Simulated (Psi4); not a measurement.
**H2O2 (hydrogen peroxide) at HF/3-21G**

Aim: the energy change on altering one bond length of H2O2 (hydrogen peroxide) at HF/3-21G, from 2 runs. 

Program for the calculation: Psi4 1.11.

**What is known from experiment.**

Hydrogen peroxide is a twisted chain in which a single O–O bond joins two hydroxyl groups turned out of a common plane. In the gas the O–O bond is 1.4518 ± 0.0006 Å long and the O–H bond 0.962 ± 0.001 Å, with an H–O–O angle of 100.0 ± 0.1° and a dihedral angle of 113.7 ± 0.2° [2]. These are equilibrium parameters, fitted to the rotational constants of HOOH, HOOD and DOOD after coupled-cluster corrections for vibration [2]. They can be compared directly with a computed minimum, though they are not wholly independent of theory.

The measured rotational constants describe the vibrating molecule. For the ground state of HOOH, A, B and C are 301730.35, 26168.41 and 25158.11 MHz, and for DOOD 165084.51, 23328.73 and 22018.50 MHz, all quoted from earlier work [2]. Vibrational averaging places them below the constants of the static equilibrium structure, so a calculation at the minimum should give larger ones.

The two hydroxyl groups can also tunnel through the trans barrier between mirror-image forms, which splits the ground state. In HOOD, studied by submillimetre and far-infrared spectroscopy in a flowing gas of mixed isotopologues at room temperature, the splitting is 173461.54 ± 0.02 MHz [2], or roughly 6 cm⁻¹. The fit includes interaction between the two sublevels and gives each its own constants: A, B and C are 212836.71, 24848.38 and 23397.99 MHz in the lower, and 212665.34, 24812.97 and 23447.92 MHz in the upper, with fit uncertainties below 0.1 MHz [2]. A static calculation has no such splitting; it appears only when the torsional motion is solved on the potential. It also depends strongly on isotope, and in HOOH is roughly twice as large.

The infrared bands belong to H₂O₂ in ices and are doubtful as frequencies of the free molecule. After electron-irradiated water ice had been warmed to 170 K and most of the water had sublimed, the residue showed the asymmetric bend at 1389 cm⁻¹, the symmetric bend at 1454 cm⁻¹ and their combination at 2848 cm⁻¹ [3]. In the crystalline water ice at 12 K the combination band lay at 2851 ± 2 cm⁻¹ and was about 45 cm⁻¹ wide [3]. Hydrogen bonding stiffens the bends, the asymmetric one most, and so puts them well above their gas-phase positions. H₂¹⁸O₂, formed at 10 K in an ice grown from acetylene, ¹⁸O₂ and hydrogen atoms, absorbed at 832 and 1384 cm⁻¹ in reflection–absorption spectra [1]; the lower band is probably the O–O stretch.

Sources

[1] "Formation of complex molecules in translucent clouds: Acetaldehyde, vinyl alcohol, ketene, and ethanol via nonenergetic processing of C2H2 ice" (2020, arXiv:2002.06971)
[2] "Accidental Interaction in the Torsional Spectrum of Singly Deuterated Hydrogen Peroxide HOOD" (2021, arXiv:2105.09186)
[3] "Formation of Hydrogen, Oxygen, and Hydrogen Peroxide in Electron Irradiated Crystalline Water Ice" (2005, arXiv:astro-ph/0511548)

The runs below aren't set against these values.

**1. The molecule**

The species is H2O2 (4 atoms), meant as a singlet with charge 0. As SMILES, `OO`. The coordinates come from a PBE0-D4/def2-TZVP relaxation.

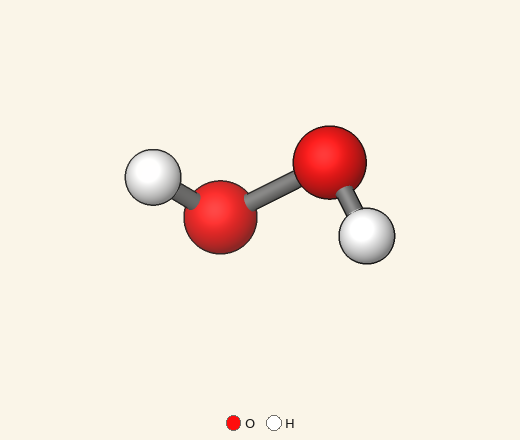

The structure, seen from a chosen angle (oxygen red, hydrogen white).

**2. Energy and forces at HF/3-21G**

File job.dat:

```
memory 1600 MB

molecule system {
  O     -0.486800    -0.581100     0.030600
  O      0.048300     0.728400     0.206900
  H      0.186400    -1.117000     0.467400
  H      0.252100     0.969800    -0.704900
  symmetry c1
  no_reorient
  no_com
}

set basis 3-21G
set puream true
set e_convergence 1e-09
set d_convergence 1e-08
set scf_type pk

E, wfn = gradient("hf", return_wfn=True)
print_variables()
```

Run with:

```
$ psi4 -n 1 job.dat job.out
```

job.out:

```text
[...]
  Running in c1 symmetry.
[...]
  Nuclear repulsion =   37.283118773714371
[...]
  Multiplicity = 1
[...]
  Nalpha       = 9
  Nbeta        = 9
[...]
    Number of basis functions: 22
[...]
   @RHF iter   1:  -149.90320299233778   -7.12960e-01   1.17599e-02 ADIIS/DIIS
[...]
   @RHF iter  12:  -149.94299536167190   -2.84217e-14   2.66935e-09 DIIS
[...]
    Orbital Energies [Eh]
    ---------------------
    Doubly Occupied:
       1A    -20.509949     2A    -20.509912     3A     -1.476490
       4A     -1.194670     5A     -0.694989     6A     -0.684946
       7A     -0.589526     8A     -0.489372     9A     -0.460841
[...]
  @RHF Final Energy:  -149.94299536167190
   => Energetics <=
    Nuclear Repulsion Energy =             37.2831187737143708
    One-Electron Energy =                -281.2308417837643901
    Two-Electron Energy =                  94.0047276483781218
    Total Energy =                       -149.9429953616719047
[...]
 Multipole Moments:
 ------------------------------------------------------------------------------------
     Multipole            Electronic (a.u.)      Nuclear  (a.u.)        Total (a.u.)
 ------------------------------------------------------------------------------------
 L = 1.  Multiply by 2.5417464519 to convert [e a0] to [Debye]
 Dipole X            :          6.5572271           -5.8005143            0.7567128
 Dipole Y            :         -2.2027637            1.9486856           -0.2540781
 Dipole Z            :         -3.5514990            3.1416697           -0.4098293
 Magnitude           :                                                    0.8972903
[...]
  -Total Gradient:
     Atom            X                  Y                   Z
    ------   -----------------  -----------------  -----------------
       1        0.014318792296     0.029532165155     0.005820630022
       2       -0.012541378698    -0.030119696784    -0.006775737825
       3       -0.001496151354     0.005699151944    -0.003991965966
       4       -0.000281262243    -0.005111620315     0.004947073769
[...]
```

Wall time 1.2 s (1 thread of Intel Xeon 6975P-C (Granite Rapids), shared host); peak memory 0.18 GiB.

**3. The distorted shape: the energy at HF/3-21G**

File calc.inp:

```
memory 1.6 GB

molecule molecule1 {
  O     -1.025388    -0.152357    -0.318858
  O     -0.490288     1.157143    -0.142558
  H      0.186400    -1.117000     0.467400
  H     -0.286488     1.398543    -1.054358
  units angstrom
  symmetry c1
}

set {
  reference rhf
  puream true
  e_convergence 1e-09
  d_convergence 1e-08
  scf_type pk
}

E, wfn = energy("hf/3-21G", return_wfn=True)
oeprop(wfn, "DIPOLE", "WIBERG_LOWDIN_INDICES", "LOWDIN_CHARGES", title="HF")
print_variables()
```

Run with:

```
$ psi4 -i calc.inp -o calc.out -n 1
```

calc.out:

```text
[...]
  Running in c1 symmetry.
[...]
  Nuclear repulsion =   34.752696478927760
[...]
  Multiplicity = 1
[...]
  Nalpha       = 9
  Nbeta        = 9
[...]
    Number of basis functions: 22
[...]
   @RHF iter   1:  -149.69911454933214   -9.46875e-01   1.42652e-02 DIIS/ADIIS
[...]
   @RHF iter  14:  -149.78877345436337   -7.38964e-13   8.45040e-09 DIIS
[...]
    Orbital Energies [Eh]
    ---------------------
    Doubly Occupied:
       1A    -20.562004     2A    -20.518454     3A     -1.457144
       4A     -1.141031     5A     -0.691049     6A     -0.596574
       7A     -0.579995     8A     -0.478363     9A     -0.406531
[...]
  @RHF Final Energy:  -149.78877345436337
   => Energetics <=
    Nuclear Repulsion Energy =             34.7526964789277599
    One-Electron Energy =                -276.2206500162523071
    Two-Electron Energy =                  91.6791800829611816
    Total Energy =                       -149.7887734543633655
[...]
 Multipole Moments:
 ------------------------------------------------------------------------------------
     Multipole            Electronic (a.u.)      Nuclear  (a.u.)        Total (a.u.)
 ------------------------------------------------------------------------------------
 L = 1.  Multiply by 2.5417464519 to convert [e a0] to [Debye]
 Dipole X            :         -0.5692218            1.2480062            0.6787845
 Dipole Y            :          0.4757220           -0.6376232           -0.1619013
 Dipole Z            :         -0.3533791           -0.1106799           -0.4640591
 Magnitude           :                                                    0.8380401
[...]
```

Run time: 1.2 s. Hardware: 1 thread of Intel Xeon 6975P-C (Granite Rapids), shared host; peak memory 0.18 GiB.

**4. What came out**

At HF/3-21G:

| quantity | value |
| --- | --- |
| first shape: total energy | -149.94300 Eh |
| first shape: dipole moment | 2.28 D |
| first shape: HOMO energy | -12.54 eV |
| first shape: LUMO energy | 6.97 eV |
| first shape: HOMO–LUMO gap | 19.51 eV |
| first shape: largest force on an atom | 1.714 eV/Å |
| distorted shape: total energy | -149.78877 Eh |
| distorted shape: dipole moment | 2.13 D |
| distorted shape: HOMO energy | -11.06 eV |
| distorted shape: LUMO energy | 0.92 eV |
| distorted shape: HOMO–LUMO gap | 11.98 eV |
| energy change with the O1–H3 bond stretched from 0.965 to 1.737 Å | 4.197 eV |

**Reading.** With the O1–H3 bond stretched from 0.965 to 1.737 Å the energy rises by 4.20 eV (97 kcal/mol). The first shape isn't relaxed at this level, so the change isn't measured from a minimum. A restricted reference can't describe the breaking bond well at this length. The largest force (first shape) is 1.71 eV/Å: the shape isn't a stationary point for this species at this level.
